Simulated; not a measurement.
**V_Al (−2) in a 54-atom cell of AlN (F-43m)**

Wanted: the geometry of V_Al at charge −2 in AlN (F-43m), and the states that it brings. We take a cell of 54 host atoms with 1 Al taken out.

Method: plane-wave PAW DFT, r2SCAN; relaxation and single points of a defect supercell at fixed charge in a uniform background.

## (1) Set-up

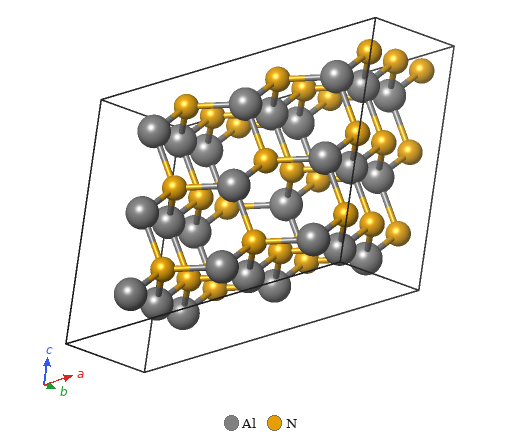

Start, viewed slightly off an axis; aluminium grey, nitrogen orange.

The cell holds 53 atoms: 26 Al and 27 N. Its edges and angles: a = 9.547 Å, b = 9.547 Å, c = 9.547 Å, α = 60.0°, β = 60.0°, γ = 60.0°. It derives from AlN (space group F-43m). Nearest the centre at fractional (0.333, 0.667, 0.667): N18 at 1.95 Å, N35 at 1.95 Å, N34 at 1.95 Å, N30 at 1.95 Å, Al31 at 3.18 Å, Al25 at 3.18 Å, Al23 at 3.18 Å, Al5 at 3.18 Å. The cell carries charge −2.

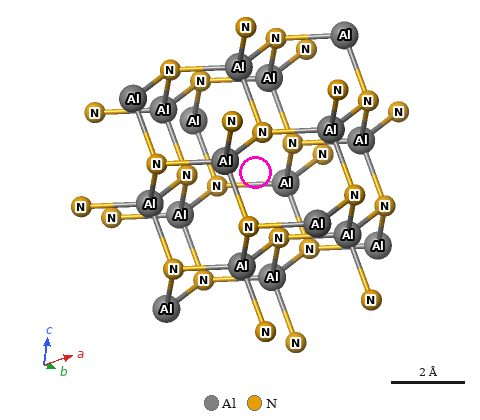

The atoms within 5 Å of the centre. A ring marks the centre wherever it is empty.

Structure file:

```xyz
53
Lattice="0.0000 6.7508 6.7508 6.7508 0.0000 6.7508 6.7508 6.7508 0.0000" Properties=species:S:1:pos:R:3 pbc="T T T"
Al    0.0000    0.0000    0.0000
N     1.1251    1.1251    1.1251
Al    2.2503    2.2503    0.0000
N     3.3754    3.3754    1.1251
Al    4.5005    4.5005    0.0000
N     5.6257    5.6257    1.1251
Al    2.2503    0.0000    2.2503
N     3.3754    1.1251    3.3754
Al    4.5005    2.2503    2.2503
N     5.6257    3.3754    3.3754
Al    6.7508    4.5005    2.2503
N     7.8760    5.6257    3.3754
Al    4.5005    0.0000    4.5005
N     5.6257    1.1251    5.6257
Al    6.7508    2.2503    4.5005
N     7.8760    3.3754    5.6257
Al    9.0011    4.5005    4.5005
N    10.1262    5.6257    5.6257
Al    0.0000    2.2503    2.2503
N     1.1251    3.3754    3.3754
Al    2.2503    4.5005    2.2503
N     3.3754    5.6257    3.3754
Al    4.5005    6.7508    2.2503
N     5.6257    7.8760    3.3754
Al    2.2503    2.2503    4.5005
N     3.3754    3.3754    5.6257
Al    4.5005    4.5005    4.5005
N     5.6257    5.6257    5.6257
Al    6.7508    6.7508    4.5005
N     7.8760    7.8760    5.6257
Al    4.5005    2.2503    6.7508
N     5.6257    3.3754    7.8760
Al    6.7508    4.5005    6.7508
N     7.8760    5.6257    7.8760
N    10.1262    7.8760    7.8760
Al    0.0000    4.5005    4.5005
N     1.1251    5.6257    5.6257
Al    2.2503    6.7508    4.5005
N     3.3754    7.8760    5.6257
Al    4.5005    9.0011    4.5005
N     5.6257   10.1262    5.6257
Al    2.2503    4.5005    6.7508
N     3.3754    5.6257    7.8760
Al    4.5005    6.7508    6.7508
N     5.6257    7.8760    7.8760
Al    6.7508    9.0011    6.7508
N     7.8760   10.1262    7.8760
Al    4.5005    4.5005    9.0011
N     5.6257    5.6257   10.1262
Al    6.7508    6.7508    9.0011
N     7.8760    7.8760   10.1262
Al    9.0011    9.0011    9.0011
N    10.1262   10.1262   10.1262
```

The host's dielectric constants go in as inputs: 4.64 for the electrons alone, 8.51 with the ions, computed on the host (DFPT, PBEsol, on the r2SCAN cell), and a cell off the functional's own equilibrium shifts the ionic part.

The relaxed host is scaled by +3.0 % along all axes; the dielectric constants are those of the unstrained host.

The cell's shortest repeat is 9.5 Å.

Spin is on, and the cell's moment is fixed at 1 μB.

## (2) Relaxation, r2SCAN

Each atom starts 0.05 Å or so off its site in a random direction: a symmetric start keeps its symmetry, and would miss off-centre moves and Jahn–Teller distortions. Forces are taken at one point at (¼, ¼, ¼). The cell holds 2 electrons more than the neutral one, with a uniform background that keeps it neutral on the whole. The electron count is odd, so at least one spin is unpaired; this run locks the moment at 1 μB.

The input, qm2_M1.relax/input.yaml:

```yaml
crystal:
  lattice:
    - [0.0, 2.25027185, 2.25027185]
    - [2.25027185, 0.0, 2.25027185]
    - [2.25027185, 2.25027185, 0.0]
  atoms:
    - { symbol: Al, position: [0.0, 0.0, 0.0] }
    - { symbol: "N", position: [0.25, 0.25, 0.25] }
  supercell: [3, 3, 3]
  defects: [{ vacancy: 34 }]
total_charge: -2
basis:
  ecutwfc: 500
  xc_grid: 2
hamiltonian:
  xc: r2scan
  pseudopotentials: { kind: paw, paw: { folder: soft_1 } }
kpoints:
  mp_grid: { grid: [1, 1, 1], shift: [0.25, 0.25, 0.25] }
magnetization:
  spin_polarized: true
  initial_magnetization: 1
  spin_locking: { lock_magnetization: hard }
scf:
  occupations: { method: fixed }
  max_iter: 100
output:
  forces: true
  charged_corrections: { epsilon: 4.64, static_epsilon: 8.51 }
relax:
  f_tol: 0.02
  max_steps: 80
  random_displacement: { amplitude: 0.05, seed: 2822 }
checkpoint:
  write: "../qm2_M1.relax.run"
  compress: false
  write_wavefunctions: true
  write_every: 100000
```

Started as:

```console
> dft run input.yaml --threads 8 --pin off --max-ram 15073MiB --backend cpu --events-out ev --progress --plain --runs-dir out
```

Numbers of over 12 decimals in the logs are rounded to 6 here.

What it wrote:

```text
[... repeated set-up lines and file paths are left out, and long positions are rounded to six places ...]
Warning: This run holds its total moment fixed (magnetization.spin_locking.lock_magnetization: hard) and mixes its density by anderson or broyden (scf.mixing.algorithm, typed or taken by auto). [...]
Engine: dft, x86_64-unknown-linux-gnu
Pseudopotentials: kind: paw
Pseudopotential: Al, paw, valence charge 3, recommended cutoff 500 eV (meta_gga), soft_1/Al.paw
Pseudopotential: N, paw, valence charge 5, recommended cutoff 500 eV (meta_gga), soft_1/N.paw
Functional definition: r2SCAN
  parameter k0 = 0.174
  parameter k1 = 0.065
  parameter a1 = 4.9479
  exchange = r2scan_x(k0 = k0, k1 = k1, a1 = a1)
  correlation = r2scan_c
Crystal: 53 atoms, lattice volume = 615.317 Å³
Basis set: ecut = 500 eV, 15593 PW (Γ), exchange–correlation on 144×144×144 points (8 copies of the dense FFT grid, shifted against one another)
Bands: 161, of which v1, the nominal top of the filled ones, is band 108 counted from 1 (107 counted from 0)
Symmetry: 1 space group operations
k-points: 1
Non-local potential: Al, projectors of the file, l = 0: 2, l = 1: 2, l = 2: 1
Non-local potential: N, projectors of the file, l = 0: 2, l = 1: 2, l = 2: 1
PAW form: soft (Blöchl's): semilocal exchange-correlation on the pseudo side does not see the compensation charge
PAW frozen core: Al, regenerated for the run's functional (the file was generated under x = pbe(κ = 0.804, μ = 0.219515), c = pbe(β = 0.066725))
PAW frozen core: N, regenerated for the run's functional (the file was generated under x = pbe(κ = 0.804, μ = 0.219515), c = pbe(β = 0.066725))
PAW one-centre angular grid: Al, 302 points (default); XC on 160 Gauss nodes
PAW one-centre angular grid: N, 302 points (default); XC on 160 Gauss nodes
Initial density: superposition of atomic densities (chi_scale 0.1, normalization cell, long waves kept (reshape's long-wave potential 0.15 eV rms))
Starting moments: Σ|m| = 1 μB on 53 of 53 sites
Initial wavefunctions: pseudopotential atomic-orbital guess
Functional: x = r2scan, c = r2scan; τ floored in thin density (d = 2e-4 eV/Å³)
SCF iter   1: F=—  HF=-24515.712784 eV  |F-HF|=—  |Δ(HF+E_count)|=         —  Δρ=5.60e-2 (↑5.58e-2 ↓5.60e-2)  dr2=1.00e2  dr2_τ=2.86e0  dr2_m=3.25e-1  M=1.000 μB ∫|m|=1.021 μB  β_m=1.20  ethr=3.10e-3  ⟨swp⟩=5.0  Hψ=1068  notcnv=0  defer=98
preconditioner: auto → Resta (q_TF=auto, 2.290 Å⁻¹)  ε∞=3.4  [insulator: Δε(μ)=0.067 eV  Ē_g=14.137 eV  n_scr=136 (ndim 8)  ℏωp=21.9 eV  f_vac=0.000  ε∞_Penn≈3.4]
spin=Collinear: Resta preconditioning applied to the charge; magnetization (m = ρ↑ − ρ↓) channel mixes plain (no charge-response kernel on spin).
SCF iter   2: F=—  HF=-24497.880901 eV  |F-HF|=—  |Δ(HF+E_count)|=    1.78e1  Δρ=2.98e-2 (↑2.97e-2 ↓2.98e-2)  dr2=2.76e1  dr2_τ=2.23e-1  dr2_m=1.07e-2  M=1.000 μB ∫|m|=1.168 μB  β_m=1.20  ethr=3.10e-3  ⟨swp⟩=3.0  Hψ=565  notcnv=0  defer=102  κ⁻¹=1.0e0(r=1)
SCF iter   3: F=—  HF=-24495.986297 eV  |F-HF|=—  |Δ(HF+E_count)|=    1.89e0  Δρ=1.67e-2 (↑1.66e-2 ↓1.67e-2)  dr2=4.30e0  dr2_τ=4.65e-2  dr2_m=1.74e-2  M=1.000 μB ∫|m|=1.231 μB  β_m=1.20  ethr=3.10e-3  ⟨swp⟩=2.5  Hψ=503  notcnv=0  defer=98  κ⁻¹=6.7e-2(r=2)
SCF iter   4: F=—  HF=-24496.601239 eV  |F-HF|=—  |Δ(HF+E_count)|=   6.15e-1  Δρ=1.89e-2 (↑1.08e-2 ↓1.89e-2)  dr2=4.23e0  dr2_τ=4.98e-2  dr2_m=3.17e-1  M=1.000 μB ∫|m|=1.348 μB  β_m=1.20  ethr=2.00e-3  ⟨swp⟩=2.0  Hψ=369  notcnv=0  defer=103  κ⁻¹=3.6e-2(r=3)
SCF iter   5: F=—  HF=-24496.675449 eV  |F-HF|=—  |Δ(HF+E_count)|=   7.42e-2  Δρ=1.67e-2 (↑1.02e-2 ↓1.67e-2)  dr2=3.57e0  dr2_τ=3.51e-2  dr2_m=2.05e-1  M=1.000 μB ∫|m|=1.321 μB  β_m=1.20  ethr=1.97e-3  ⟨swp⟩=1.0  Hψ=224  notcnv=0  defer=98  κ⁻¹=7.2e-4(r=4)
SCF iter   6: F=—  HF=-24496.618813 eV  |F-HF|=—  |Δ(HF+E_count)|=   5.66e-2  Δρ=1.46e-2 (↑5.19e-3 ↓1.46e-2)  dr2=2.15e0  dr2_τ=3.83e-2  dr2_m=2.80e-1  M=1.000 μB ∫|m|=1.313 μB  β_m=1.20  ethr=1.66e-3  ⟨swp⟩=2.0  Hψ=456  notcnv=0  defer=101  κ⁻¹=1.3e-4(r=5)
SCF iter   7: F=—  HF=-24496.634313 eV  |F-HF|=—  |Δ(HF+E_count)|=   1.55e-2  Δρ=6.30e-3 (↑2.22e-3 ↓6.30e-3)  dr2=5.75e-1  dr2_τ=5.21e-3  dr2_m=4.08e-2  M=1.000 μB ∫|m|=1.254 μB  β_m=1.20  ethr=9.98e-4  ⟨swp⟩=2.0  Hψ=452  notcnv=0  defer=102  κ⁻¹=1.2e-4(r=6)
SCF iter   8: F=—  HF=-24496.633792 eV  |F-HF|=—  |Δ(HF+E_count)|=   5.21e-4  Δρ=5.86e-3 (↑2.10e-3 ↓5.86e-3)  dr2=5.16e-1  dr2_τ=4.36e-3  dr2_m=3.37e-2  M=1.000 μB ∫|m|=1.251 μB  β_m=1.20  ethr=2.68e-4  ⟨swp⟩=1.0  Hψ=281  notcnv=0  defer=98  κ⁻¹=1.1e-4(r=7)
SCF iter   9: F=—  HF=-24496.692543 eV  |F-HF|=—  |Δ(HF+E_count)|=   5.88e-2  Δρ=1.58e-2 (↑1.54e-3 ↓1.58e-2)  dr2=2.65e0  dr2_τ=4.08e-2  dr2_m=3.55e-1  M=1.000 μB ∫|m|=1.332 μB  β_m=1.20  ethr=2.40e-4  ⟨swp⟩=2.0  Hψ=317  notcnv=0  defer=103  κ⁻¹=3.6e-5(r=8)
SCF iter  10: F=—  HF=-24496.666983 eV  |F-HF|=—  |Δ(HF+E_count)|=   2.56e-2  Δρ=1.10e-2 (↑9.20e-4 ↓1.10e-2)  dr2=1.31e0  dr2_τ=1.75e-2  dr2_m=1.66e-1  M=1.000 μB ∫|m|=1.283 μB  β_m=1.20  ethr=2.40e-4  ⟨swp⟩=2.0  Hψ=509  notcnv=0  defer=98  κ⁻¹=6.0e-5(r=8)
SCF iter  11: F=—  HF=-24496.675735 eV  |F-HF|=—  |Δ(HF+E_count)|=   8.75e-3  Δρ=1.23e-2 (↑8.82e-4 ↓1.23e-2)  dr2=1.60e0  dr2_τ=2.29e-2  dr2_m=2.15e-1  M=1.000 μB ∫|m|=1.300 μB  β_m=1.20  ethr=2.40e-4  ⟨swp⟩=1.5  Hψ=226  notcnv=0  defer=98  κ⁻¹=6.1e-5(r=8)
SCF iter  12: F=—  HF=-24496.696660 eV  |F-HF|=—  |Δ(HF+E_count)|=   2.09e-2  Δρ=1.38e-2 (↑8.25e-4 ↓1.38e-2)  dr2=2.08e0  dr2_τ=2.91e-2  dr2_m=2.66e-1  M=1.000 μB ∫|m|=1.323 μB  β_m=1.20  ethr=2.40e-4  ⟨swp⟩=2.0  Hψ=307  notcnv=0  defer=98  κ⁻¹=9.2e-5(r=8)
SCF iter  13: F=—  HF=-24496.703856 eV  |F-HF|=—  |Δ(HF+E_count)|=   7.20e-3  Δρ=1.51e-2 (↑8.20e-4 ↓1.51e-2)  dr2=2.50e0  dr2_τ=3.48e-2  dr2_m=3.18e-1  M=1.000 μB ∫|m|=1.337 μB  β_m=1.20  ethr=2.40e-4  ⟨swp⟩=1.0  Hψ=281  notcnv=0  defer=98  κ⁻¹=1.4e-5(r=8)
SCF iter  14: F=—  HF=-24496.690472 eV  |F-HF|=—  |Δ(HF+E_count)|=   1.34e-2  Δρ=1.29e-2 (↑9.25e-4 ↓1.29e-2)  dr2=1.84e0  dr2_τ=2.55e-2  dr2_m=2.32e-1  M=1.000 μB ∫|m|=1.307 μB  β_m=1.20  ethr=2.40e-4  ⟨swp⟩=2.0  Hψ=226  notcnv=0  defer=98  κ⁻¹=3.2e-5(r=8)
SCF iter  15: F=—  HF=-24496.667175 eV  |F-HF|=—  |Δ(HF+E_count)|=   2.33e-2  Δρ=5.45e-3 (↑7.45e-4 ↓5.45e-3)  dr2=3.29e-1  dr2_τ=4.57e-3  dr2_m=4.24e-2  M=1.000 μB ∫|m|=1.256 μB  β_m=1.20  ethr=2.40e-4  ⟨swp⟩=2.0  Hψ=453  notcnv=0  defer=102  κ⁻¹=3.1e-5(r=8)
SCF iter  16: F=—  HF=-24496.665766 eV  |F-HF|=—  |Δ(HF+E_count)|=   1.41e-3  Δρ=3.24e-3 (↑3.72e-4 ↓3.24e-3)  dr2=1.17e-1  dr2_τ=1.54e-3  dr2_m=1.42e-2  M=1.000 μB ∫|m|=1.236 μB  β_m=1.20  ethr=1.53e-4  ⟨swp⟩=2.0  Hψ=283  notcnv=0  defer=98  κ⁻¹=3.1e-5(r=8)
[...]
SCF iter   4: F=—  HF=-24499.855786 eV  |F-HF|=—  |Δ(HF+E_count)|=   2.28e-4  Δρ=3.21e-5 (↑2.87e-5 ↓3.21e-5)  dr2=1.87e-5  dr2_τ=1.74e-7  dr2_m=4.87e-7  M=1.000 μB ∫|m|=1.188 μB  β_m=1.20  ethr=2.45e-8  ⟨swp⟩=2.0  Hψ=407  notcnv=0  defer=98  κ⁻¹=1.8e-2(r=3)
SCF iter   5: F=—  HF=-24499.855787 eV  |F-HF|=—  |Δ(HF+E_count)|=   8.12e-7  Δρ=2.46e-5 (↑1.43e-5 ↓2.46e-5)  dr2=8.11e-6  dr2_τ=1.09e-7  dr2_m=6.54e-7  M=1.000 μB ∫|m|=1.188 μB  β_m=1.20  ethr=8.71e-9  ⟨swp⟩=2.0  Hψ=407  notcnv=0  defer=98  κ⁻¹=3.8e-3(r=4)
SCF iter   6: F=—  HF=-24499.855787 eV  |F-HF|=—  |Δ(HF+E_count)|=   6.79e-8  Δρ=8.75e-6 (↑7.89e-6 ↓8.75e-6)  dr2=1.59e-6  dr2_τ=1.26e-8  dr2_m=1.49e-8  M=1.000 μB ∫|m|=1.188 μB  β_m=1.20  ethr=3.77e-9  ⟨swp⟩=2.0  Hψ=392  notcnv=0  defer=98  κ⁻¹=1.2e-3(r=5)
SCF iter   7: F=—  HF=-24499.855787 eV  |F-HF|=—  |Δ(HF+E_count)|=   6.18e-8  Δρ=5.05e-6 (↑3.46e-6 ↓5.05e-6)  dr2=2.97e-7  dr2_τ=7.48e-9  dr2_m=3.40e-8  M=1.000 μB ∫|m|=1.188 μB  β_m=1.20  ethr=7.39e-10  ⟨swp⟩=2.0  Hψ=415  notcnv=0  defer=98  κ⁻¹=3.7e-4(r=6)
SCF iter   8: F=—  HF=-24499.855787 eV  |F-HF|=—  |Δ(HF+E_count)|=   7.05e-8  Δρ=2.55e-6 (↑2.20e-6 ↓2.55e-6)  dr2=1.13e-7  dr2_τ=1.37e-9  dr2_m=4.00e-9  M=1.000 μB ∫|m|=1.188 μB  β_m=1.20  ethr=4.65e-11  ⟨swp⟩=4.0  Hψ=840  notcnv=0  κ⁻¹=6.1e-5(r=7)
SCF iter   9: F=-24499.855787 eV  HF=-24499.855787 eV  |F-HF|=5.73e-9  |Δ(HF+E_count)|=   1.94e-8  Δρ=1.39e-6 (↑1.37e-6 ↓1.39e-6)  dr2=3.53e-8  dr2_τ=3.23e-10  dr2_m=6.34e-10  M=1.000 μB ∫|m|=1.188 μB  ethr=4.65e-11  ⟨swp⟩=3.5  Hψ=740  notcnv=0
SCF 7 converged in 9 iterations: F = -24499.855787 eV  dr2 = 3.53e-8
relax step   7: F+E_penalty+E_count = -24499.85578681 eV  Δ(F+E_penalty+E_count) = -2.838e-4 eV  max|allowed force component| = 7.724e-3 eV/Å  Δτ_max = 0.0026 Å  (9 SCF iters, accepted)
NSCF: frozen V_eff on 1 k-points
the band table was solved once a step of the walk had ended and its energy, with any forces and stress, was formed, with the checks that follow a solve (1949 applications of the Hamiltonian). They found nothing against the state; [...]
iter 1 solved again at ethr=1.64e-11 eV; its pass at ethr=3.10e-3 eV (dr2=3.53e-8 eV) is discarded
SCF iter   1: F=—  HF=-24499.855787 eV  |F-HF|=—  |Δ(HF+E_count)|=         —  Δρ=1.39e-6 (↑1.37e-6 ↓1.39e-6)  dr2=3.53e-8  dr2_τ=3.23e-10  dr2_m=6.33e-10  M=1.000 μB ∫|m|=1.188 μB  β_m=1.20  ethr=1.64e-11  ⟨swp⟩=1.0  Hψ=900  notcnv=0
SCF iter   2: F=-24499.855787 eV  HF=-24499.855787 eV  |F-HF|=4.87e-9  |Δ(HF+E_count)|=   6.02e-9  Δρ=1.04e-6 (↑9.68e-7 ↓1.04e-6)  dr2=1.96e-8  dr2_τ=1.40e-10  dr2_m=8.09e-11  M=1.000 μB ∫|m|=1.188 μB  ethr=1.64e-11  ⟨swp⟩=3.0  Hψ=711  notcnv=0
SCF 8 converged in 2 iterations: F = -24499.855787 eV  dr2 = 1.96e-8
NSCF: frozen V_eff on 1 k-points
the band table was solved once a step of the walk had ended and its energy, with any forces and stress, was formed, with the checks that follow a solve (1318 applications of the Hamiltonian). They found nothing against the state; [...]
SCF converged after 2 iterations
Stability not checked: this state was not tested for a lower state beside it, because the mixer in use, unlike msr1, does not test its closes by its own steps (another_mixer; see scf.mixing.algorithm and scf.lower_state_search)
Magnetization: 1.0000 μB (108.0000 up, 107.0000 down)
Absolute magnetization: 1.1903 μB (∫|ρ↑−ρ↓|, with the PAW one-centre terms)
Spin contamination: 0.0083 ħ² per cell (⟨S²⟩ above its minimum at these occupations)
Per-site moments (μB) at R_I (Å): [(2.0994323430262816e-5, 0.801678), (0.000106381, 0.805369), (2.10597987836393e-5, 0.801581), [... 50 left out ...]
Free energy (F): -24499.855787 eV
Harris-Foulkes:  -24499.855787 eV  (|F-HF|=4.87e-9)
Internal energy: -24499.855787 eV  (E = F + TS)
E sigma→0 (E₀):  -24499.855787 eV
Fermi energy:    7.143230 (↑ 6.900217, ↓ 7.143230) eV
--- Per-component energies (eV) ---
  E_band       = 97.118691
  E_kinetic    = 4168.235782
  E_local      = -6128.895105  (includes V_loc(G=0)·N_el)
  E_nonlocal   = 1155.830128
  E_hartree    = 2256.111505
  E_xc         = -2549.072123
  E_vxc        = -3132.144009  (∫ρ·V_xc dr)
  E_paw        = -15847.561151  (= ΣΔE_a)
  E_vpaw       = -647.470459  (= ΣTr[D̂ρ^β])
  E_aug_tail   = 0.000023  (compensation charges beyond the density's cutoff)
  E_vtau       = 169.339980  (kinetic-family band-sum trace: ∫τ·v_τ [+ j·A + Jᵃ·Aᵃ] dr)
  E_ewald      = -7552.143786
  E_core_change = -2.361060  (= ΣΔE_core)
  E_smearing   = -0.000000  (= −TS)
  E_closure    = 0.000000  (closes the sum)
  E_deformation_potential = -30.667509  (in the stress; not in F)
  Σ components = -24499.855787   (vs F -24499.855787, Δ=0.00e0)
--- Forces (eV/Å), atoms counted from 1 ---
  atom   1  Al    -0.00085619     0.00105846     0.00117087
  atom   2  N     -0.00184987     0.00050936     0.00098559
  [... 2 atoms left out ...]
  atom   5  Al     0.00054092     0.00088535    -0.00688714
  [... 7 atoms left out ...]
  atom  13  Al    -0.00397124    -0.00385150     0.00278502
  [... 4 atoms left out ...]
  atom  18  N     -0.00222875     0.00160687     0.00000802
  [... 4 atoms left out ...]
  atom  23  Al     0.00010689     0.00294979    -0.00176170
  [... 1 atom left out ...]
  atom  25  Al    -0.00225615    -0.00344347     0.00297214
  [... 4 atoms left out ...]
  atom  30  N     -0.00132620     0.00096604    -0.00100672
  atom  31  Al    -0.00326926    -0.00064110     0.00337699
  [... 2 atoms left out ...]
  atom  34  N     -0.00097767    -0.00119827     0.00122199
  atom  35  N     -0.00152170     0.00082617     0.00133660
  [... 16 atoms left out ...]
  atom  52  Al     0.00010088    -0.00238509    -0.00552520
  [... 1 atom left out ...]
  max |Σ_I F_I| component: 2.11e-2 eV/Å
--- Charged-cell corrections in eV (Makov–Payne, q = -2.000 e, ε = 8.510) ---
  F (periodic)     = -24499.855787  (uncorrected; the corrections below are reported, never added to it)
  E_corr1          = +1.149191  (monopole, q²α_M/2εL)
  F Makov-Payne    = -24498.706596  (F + E_corr1; no measured alignment; for a localised charge, not one spread in a band: unchecked)
  no potential alignment in this run, which stands beside a crystal: run the host's input off dft write-host-input, and read the two finished runs by dft place-levels (neither reads a slab, a wire or a sheet, whose cell leaves a vacuum)
--- Band table (eV) ---
  k-point 0 ↑: bands = ["-9.7471", "-9.1224", "-8.8329", "-8.7373", [... 153 left out ...] "16.0814", "16.0944", "16.5476", "16.9422"]
  k-point 0 ↓: bands = ["-9.7068", "-9.0570", "-8.7277", "-8.7268", [... 153 left out ...] "16.0995", "16.1237", "16.5541", "16.9597"]
--- Relaxed structure (7 steps of the walk, 6 accepted, 0 SCFs on fresh bases) ---
  F+E_penalty+E_count = -24499.85578681 eV   max|allowed force component| = 7.724e-3 eV/Å
  atoms:
    - { symbol: Al, position: [0.000771, -0.001588, -0.001002] }
    - { symbol: N, position: [0.083652, 0.082731, 0.083316] }
    [... 2 atoms left out ...]
    - { symbol: Al, position: [-0.000461, 0.002826, 0.664950] }
    [... 7 atoms left out ...]
    - { symbol: Al, position: [-0.000537, 0.664400, 0.003441] }
    [... 4 atoms left out ...]
    - { symbol: N, position: [0.042404, 0.762990, 0.763569] }
    [... 4 atoms left out ...]
    - { symbol: Al, position: [0.337623, -0.007286, 0.668879] }
    [... 1 atom left out ...]
    - { symbol: Al, position: [0.337191, 0.332038, -0.005493] }
    [... 4 atoms left out ...]
    - { symbol: N, position: [0.427063, 0.383569, 0.761089] }
    - { symbol: Al, position: [0.337583, 0.668283, -0.006646] }
    [... 2 atoms left out ...]
    - { symbol: N, position: [0.427021, 0.760444, 0.384267] }
    - { symbol: N, position: [0.427231, 0.760554, 0.761190] }
    [... 16 atoms left out ...]
    - { symbol: Al, position: [0.659158, 0.668640, 0.669225] }
    [... 1 atom left out ...]
```

Elapsed: 55 s, on 8 threads of Intel Xeon 6975P-C (Granite Rapids), shared host; peak memory 2 GiB; 5.6 min of CPU time.

[end of part 1 of 2]

[Logs are printed without paths, hosts, clocks, repeated set-up lines and the standing remarks that a program may print on its own settings, such as how far it seeks lower states.]

[Hosts, paths, dates, database ids (printed as entryN), source tags and the programs' standing remarks are cut or masked in the printed files.]

[A defect's name tells the site on which it was built; relaxed atoms can leave that site.]

[For some hosts the program warned that the k-mesh of the response run may be too coarse for force constants and the static dielectric constant; such warnings are not shown here.]
